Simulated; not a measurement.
## What a change does: single-point calculation on Pt₁₂CO

System: Pt₁₂CO (slab, 14 atoms in the cell).
Method of run 1: DFT PBE+D3(BJ), scalar-relativistic, plane waves, PAW, PAW set soft_1, no spin polarisation.

The structure derives from an entry of the Crystallography Open Database. Text and figures count atoms from 1; the logs count them from 0 in places.

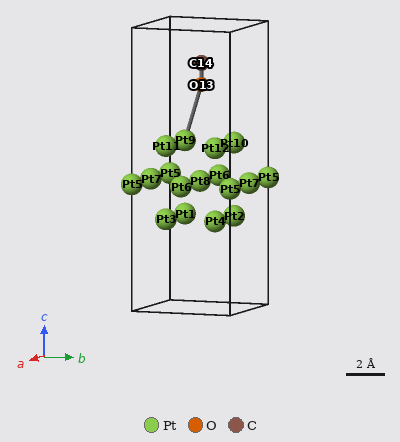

Figure 1. The input geometry (ball-and-stick view of the cell of the calculation, with the vacuum cut short, seen slightly off an axis; atoms are numbered from 1 in the order of the input).

## The input, run 1
```yaml
crystal:
  lattice:
    - [5.5555401168, 0.0, 0.0]
    - [0.0, 5.5555401168, 0.0]
    - [0.0, 0.0, 22.9346889766]
  atoms:
    - { symbol: Pt, position: [0.25, 0.25, 0.174408295] }
    - { symbol: Pt, position: [0.25, 0.75, 0.174408295] }
    - { symbol: Pt, position: [0.75, 0.25, 0.174408295] }
    - { symbol: Pt, position: [0.75, 0.75, 0.174408295] }
    - { symbol: Pt, position: [0.0, 0.0, 0.2591087317] }
    - { symbol: Pt, position: [0.0, 0.5, 0.2591087317] }
    - { symbol: Pt, position: [0.5, 0.0, 0.2591087317] }
    - { symbol: Pt, position: [0.5, 0.5, 0.2591087317] }
    - { symbol: Pt, position: [0.25, 0.25, 0.3437887902] }
    - { symbol: Pt, position: [0.25, 0.75, 0.3437887902] }
    - { symbol: Pt, position: [0.75, 0.25, 0.3437887902] }
    - { symbol: Pt, position: [0.75, 0.75, 0.3437887902] }
    - { symbol: O, position: [0.25, 0.4166666667, 0.4745950114] }
    - { symbol: C, position: [0.25, 0.4166666667, 0.5247373962] }
basis:
  ecutwfc: 420
kpoints:
  mp_grid: { grid: [5, 5, 1] }
hamiltonian:
  xc: pbe
  pseudopotentials: { kind: paw, paw: { folder: soft_1 } }
  dispersion: d3bj
scf:
  occupations: { method: gaussian, width: 0.1 }
output:
  forces: true
  eigenvalues: true
efield:
  axis: 3
  dipole_correction: true
  ramp_width: 0.04
```

Launched with:
```bash
dft run input.yaml --threads 4 --pin off --max-ram 12288MiB --backend cpu --events-out ev --progress --plain --runs-dir out
```

Hardware: 4 threads of Arm Neoverse N1, 98 GiB of memory available, shared host.

## Output, shortened to warnings, some set-up lines, iterations and results (run 1)
```
Basis set: ecut = 420 eV, 13897 PW (Γ), exchange–correlation on 80×80×320 points (8 copies of the dense FFT grid, shifted against one another)
Symmetry: 2 space group operations
k-points: 9 of 25 (time reversal used)
[...]
SCF iter   1: F=—  HF=-151116.684450 eV  |F-HF|=—  |Δ(HF+E_count)|=         —  Δρ=5.16e-2  dr2=1.96e1  ethr=3.10e-3  p=0.000 e·Å  D=1.32e-6 V/Å  ΔV_dip=-0.00 eV  …
SCF iter   2: F=—  HF=-151116.933352 eV  |F-HF|=—  |Δ(HF+E_count)|=   2.49e-1  Δρ=5.27e-2  dr2=2.03e1  ethr=3.10e-3  p=0.191 e·Å  D=4.87e-2 V/Å  ΔV_dip=-1.12 eV  …
SCF iter   3: F=—  HF=-151112.607996 eV  |F-HF|=—  |Δ(HF+E_count)|=    4.33e0  Δρ=2.05e-2  dr2=3.46e0  ethr=3.10e-3  p=-0.147 e·Å  D=-3.75e-2 V/Å  ΔV_dip=0.86 eV  …
SCF iter   4: F=—  HF=-151111.972964 eV  |F-HF|=—  |Δ(HF+E_count)|=   6.35e-1  Δρ=6.36e-3  dr2=4.32e-1  ethr=1.53e-3  p=0.008 e·Å  D=2.11e-3 V/Å  ΔV_dip=-0.05 eV  …
SCF iter   5: F=—  HF=-151111.956790 eV  |F-HF|=—  |Δ(HF+E_count)|=   1.62e-2  Δρ=3.03e-3  dr2=2.70e-1  ethr=1.91e-4  p=0.007 e·Å  D=1.68e-3 V/Å  ΔV_dip=-0.04 eV  …
SCF iter   6: F=—  HF=-151111.945081 eV  |F-HF|=—  |Δ(HF+E_count)|=   1.17e-2  Δρ=2.05e-3  dr2=6.04e-2  ethr=1.19e-4  p=0.011 e·Å  D=2.86e-3 V/Å  ΔV_dip=-0.07 eV  …
SCF iter   7: F=—  HF=-151111.942019 eV  |F-HF|=—  |Δ(HF+E_count)|=   3.06e-3  Δρ=6.81e-4  dr2=6.00e-3  ethr=2.67e-5  p=-0.000 e·Å  D=-6.98e-5 V/Å  ΔV_dip=0.00 eV  …
SCF iter   8: F=—  HF=-151111.941586 eV  |F-HF|=—  |Δ(HF+E_count)|=   4.33e-4  Δρ=1.41e-4  dr2=1.03e-4  ethr=2.65e-6  p=0.005 e·Å  D=1.27e-3 V/Å  ΔV_dip=-0.03 eV  …
SCF iter   9: F=—  HF=-151111.941686 eV  |F-HF|=—  |Δ(HF+E_count)|=   1.00e-4  Δρ=5.27e-5  dr2=3.40e-5  ethr=4.55e-8  p=0.007 e·Å  D=1.74e-3 V/Å  ΔV_dip=-0.04 eV  …
SCF iter  10: F=—  HF=-151111.941250 eV  |F-HF|=—  |Δ(HF+E_count)|=   4.36e-4  Δρ=1.91e-5  dr2=5.27e-6  ethr=1.50e-8  p=0.006 e·Å  D=1.57e-3 V/Å  ΔV_dip=-0.04 eV  …
SCF iter  11: F=—  HF=-151111.941251 eV  |F-HF|=—  |Δ(HF+E_count)|=   7.73e-7  Δρ=6.25e-6  dr2=3.25e-7  ethr=2.33e-9  p=0.006 e·Å  D=1.58e-3 V/Å  ΔV_dip=-0.04 eV  …
SCF iter  12: F=-151111.941251 eV  HF=-151111.941251 eV  |F-HF|=3.95e-8  |Δ(HF+E_count)|=   1.76e-7  Δρ=1.63e-6  dr2=3.14e-8  ethr=4.42e-11  p=0.006 e·Å  D=1.58e-3 V/Å  …
SCF 1 converged in 12 iterations: F = -151111.941251 eV  dr2 = 3.14e-8
SCF converged after 12 iterations
Free energy (F): -151111.941251 eV
Harris-Foulkes:  -151111.941251 eV  (|F-HF|=3.95e-8)
Internal energy: -151111.829962 eV  (E = F + TS)
E sigma→0 (E₀):  -151111.885606 eV
Entropy (-TS):   -0.111289 eV (-7.949 meV/atom)
Fermi energy:    2.058749 eV
Dipole field:    D = 0.001602 V/Å  (p = 0.006266 e·Å, saw-weighted, corrected)
Work function:   Φ+ = 5.6681 eV   Φ− = 5.7049 eV
Levels:          The Fermi level and band energies are counted from a zero that moves with the ramp; work functions are not
--- Per-component energies (eV) ---
  E_band       = -6124.697826
  E_kinetic    = 7393.770400
  E_local      = -314582.884755  (includes V_loc(G=0)·N_el)
  E_nonlocal   = 2527.216935
  E_hartree    = 152889.800071
  E_xc         = -2888.929306
  E_vxc        = -3381.000241  (∫ρ·V_xc dr)
  E_paw        = -114068.862886  (= ΣΔE_a)
  E_vpaw       = -3862.116422  (= ΣTr[D̂ρ^β])
  E_aug_tail   = 0.014465  (compensation charges beyond the density's cutoff)
  E_efield     = 0.000005  (sawtooth field / dipole correction)
  E_vefield    = 0.664636  (∫n·V_field dr)
  E_ewald      = 117623.952793
  E_disp       = -5.907683  (pairwise vdW)
  E_smearing   = -0.111289  (= −TS)
  E_closure    = 0.000000  (closes the sum)
  Σ components = -151111.941251   (vs F -151111.941251, Δ=0.00e0)
--- Forces (eV/Å), atoms counted from 1 ---
  atom   1  Pt     0.00000000     0.00709701    -0.00204641
  atom   2  Pt     0.00000000    -0.00712252     0.00567490
  atom   3  Pt     0.00000000     0.00373589     0.00853521
  atom   4  Pt     0.00000000    -0.00019831     0.00010610
  atom   5  Pt     0.00513076     0.00387615    -0.00892887
  atom   6  Pt     0.00061001    -0.00050525    -0.00049144
  atom   7  Pt    -0.00513076     0.00387615    -0.00892887
  atom   8  Pt    -0.00061001    -0.00050525    -0.00049144
  atom   9  Pt     0.00000000    -0.05126168    -0.06352273
  atom  10  Pt     0.00000000     0.03565794    -0.03037680
  atom  11  Pt     0.00000000     0.00200657    -0.00278136
  atom  12  Pt     0.00000000    -0.00236564     0.00457292
  atom  13  O      0.00000000     0.00895345     1.59693819
  atom  14  C      0.00000000    -0.00324663    -1.49830847
  max |Σ_I F_I| component: 4.91e-5 eV/Å
```

For run 2 the input was changed thus:
```diff
-    - { symbol: O, position: [0.25, 0.4166666667, 0.4745950114] }
-    - { symbol: C, position: [0.25, 0.4166666667, 0.5247373962] }
+    - { symbol: O, position: [0.25, 0.25, 0.4745950114] }
+    - { symbol: C, position: [0.25, 0.25, 0.5247373962] }
```

Predict how the results change.

With the same functional and potentials, run 2 lies 0.35 meV per atom higher. The work function goes from 5.67 to 5.61 eV. The SCF takes 11 iterations against 12. The irreducible k-points go from 9 to 6. On the same kind of shared host run 2 took about 0.65 times as long.

## Output, shortened to warnings, some set-up lines, iterations and results (run 2)
```
Basis set: ecut = 420 eV, 13897 PW (Γ), exchange–correlation on 80×80×320 points (8 copies of the dense FFT grid, shifted against one another)
Symmetry: 8 space group operations
k-points: 6 of 25
Initial density: superposition of atomic densities (neutral atoms: chi_scale 0, normalization atom)
[...]
SCF iter   1: F=—  HF=-151116.670822 eV  |F-HF|=—  |Δ(HF+E_count)|=         —  Δρ=5.16e-2  dr2=1.95e1  ethr=3.10e-3  p=0.000 e·Å  D=1.32e-6 V/Å  ΔV_dip=-0.00 eV  …
SCF iter   2: F=—  HF=-151116.917191 eV  |F-HF|=—  |Δ(HF+E_count)|=   2.46e-1  Δρ=5.23e-2  dr2=2.01e1  ethr=3.10e-3  p=0.209 e·Å  D=5.34e-2 V/Å  ΔV_dip=-1.23 eV  …
SCF iter   3: F=—  HF=-151112.572284 eV  |F-HF|=—  |Δ(HF+E_count)|=    4.34e0  Δρ=2.01e-2  dr2=3.31e0  ethr=3.10e-3  p=-0.133 e·Å  D=-3.39e-2 V/Å  ΔV_dip=0.78 eV  …
SCF iter   4: F=—  HF=-151111.970086 eV  |F-HF|=—  |Δ(HF+E_count)|=   6.02e-1  Δρ=6.42e-3  dr2=4.36e-1  ethr=1.47e-3  p=0.021 e·Å  D=5.43e-3 V/Å  ΔV_dip=-0.12 eV  …
SCF iter   5: F=—  HF=-151111.951415 eV  |F-HF|=—  |Δ(HF+E_count)|=   1.87e-2  Δρ=3.02e-3  dr2=2.65e-1  ethr=1.93e-4  p=0.016 e·Å  D=4.00e-3 V/Å  ΔV_dip=-0.09 eV  …
SCF iter   6: F=—  HF=-151111.939961 eV  |F-HF|=—  |Δ(HF+E_count)|=   1.15e-2  Δρ=2.02e-3  dr2=5.87e-2  ethr=1.17e-4  p=0.020 e·Å  D=5.20e-3 V/Å  ΔV_dip=-0.12 eV  …
SCF iter   7: F=—  HF=-151111.936920 eV  |F-HF|=—  |Δ(HF+E_count)|=   3.04e-3  Δρ=6.36e-4  dr2=5.41e-3  ethr=2.60e-5  p=0.011 e·Å  D=2.69e-3 V/Å  ΔV_dip=-0.06 eV  …
SCF iter   8: F=—  HF=-151111.936649 eV  |F-HF|=—  |Δ(HF+E_count)|=   2.71e-4  Δρ=1.32e-4  dr2=7.95e-5  ethr=2.39e-6  p=0.015 e·Å  D=3.86e-3 V/Å  ΔV_dip=-0.09 eV  …
SCF iter   9: F=—  HF=-151111.936300 eV  |F-HF|=—  |Δ(HF+E_count)|=   3.48e-4  Δρ=4.46e-5  dr2=2.24e-5  ethr=3.52e-8  p=0.017 e·Å  D=4.24e-3 V/Å  ΔV_dip=-0.10 eV  …
SCF iter  10: F=—  HF=-151111.936301 eV  |F-HF|=—  |Δ(HF+E_count)|=   4.42e-7  Δρ=1.15e-5  dr2=1.26e-6  ethr=9.90e-9  p=0.016 e·Å  D=4.08e-3 V/Å  ΔV_dip=-0.09 eV  …
SCF iter  11: F=-151111.936301 eV  HF=-151111.936301 eV  |F-HF|=1.58e-8  |Δ(HF+E_count)|=   6.37e-7  Δρ=3.08e-6  dr2=8.94e-8  ethr=4.42e-11  p=0.016 e·Å  D=4.10e-3 V/Å  …
SCF 1 converged in 11 iterations: F = -151111.936301 eV  dr2 = 8.94e-8
SCF converged after 11 iterations
Free energy (F): -151111.936301 eV
Harris-Foulkes:  -151111.936301 eV  (|F-HF|=1.58e-8)
Internal energy: -151111.824821 eV  (E = F + TS)
E sigma→0 (E₀):  -151111.880561 eV
Entropy (-TS):   -0.111480 eV (-7.963 meV/atom)
Fermi energy:    2.081577 eV
Dipole field:    D = 0.004045 V/Å  (p = 0.015823 e·Å, saw-weighted, corrected)
Work function:   Φ+ = 5.6120 eV   Φ− = 5.7047 eV
Levels:          The Fermi level and band energies are counted from a zero that moves with the ramp; work functions are not
--- Per-component energies (eV) ---
  E_band       = -6120.335365
  E_kinetic    = 7393.779487
  E_local      = -314590.509190  (includes V_loc(G=0)·N_el)
  E_nonlocal   = 2527.233511
  E_hartree    = 152895.280166
  E_xc         = -2888.935848
  E_vxc        = -3381.013321  (∫ρ·V_xc dr)
  E_paw        = -114068.866315  (= ΣΔE_a)
  E_vpaw       = -3862.110176  (= ΣTr[D̂ρ^β])
  E_aug_tail   = 0.014438  (compensation charges beyond the density's cutoff)
  E_efield     = 0.000032  (sawtooth field / dipole correction)
  E_vefield    = 1.678299  (∫n·V_field dr)
  E_ewald      = 117626.085941
  E_disp       = -5.907042  (pairwise vdW)
  E_smearing   = -0.111480  (= −TS)
  E_closure    = -0.000000  (closes the sum)
  Σ components = -151111.936301   (vs F -151111.936301, Δ=0.00e0)
--- Forces (eV/Å), atoms counted from 1 ---
  atom   1  Pt    -0.00000000     0.00000000    -0.00596816
  atom   2  Pt     0.00000000     0.00000000     0.01158303
  atom   3  Pt     0.00000000     0.00000000     0.01158303
  atom   4  Pt    -0.00000000     0.00000000    -0.00843807
  atom   5  Pt     0.00447436     0.00447436    -0.00773578
  atom   6  Pt     0.00447436    -0.00447436    -0.00773578
  atom   7  Pt    -0.00447436     0.00447436    -0.00773578
  atom   8  Pt    -0.00447436    -0.00447436    -0.00773578
  atom   9  Pt    -0.00000000     0.00000000    -0.07970423
  atom  10  Pt     0.00000000     0.00000000    -0.00938390
  atom  11  Pt     0.00000000     0.00000000    -0.00938390
  atom  12  Pt    -0.00000000     0.00000000     0.00650223
  atom  13  O      0.00000000     0.00000000     1.61666437
  atom  14  C     -0.00000000     0.00000000    -1.50287991
  max |Σ_I F_I| component: 3.69e-4 eV/Å
```

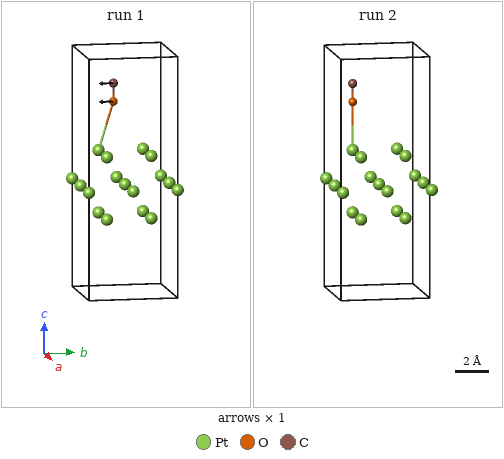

Figure 2. The two input geometries at one scale (ball-and-stick view of the cell of the calculation, with the vacuum cut short, seen slightly off an axis). The black arrows on the first give the shifts of the atoms relative to the cell, at true length. The largest moves, 0.93 Å, are those of O and C atoms. By element the largest moves are O 0.93 Å, C 0.93 Å. Pt stays in place. The lattice vectors keep their values. Among the contacts that change: O–Pt 3.140 → 3.000 Å.

## The two runs side by side

| quantity | run 1 | run 2 |
| --- | --- | --- |
| outcome | converged | converged |
| free energy per atom (eV) | −10793.7101 | −10793.7097 |
| energy per atom, smearing taken to zero (eV) | −10793.7061 | −10793.7058 |
| gap on the mesh (eV) | 0.00 | 0.00 |
| work function (eV) | 5.67 | 5.61 |
| largest force (eV/Å) | 1.597 | 1.617 |
| SCF iterations | 12 | 11 |
| irreducible k-points | 9 | 6 |
| plane waves at Γ | 13897 | 13897 |
| wall time (shared host) | 52 s | 34 s |

For both runs: Spin–orbit coupling is left out, which matters for Pt.
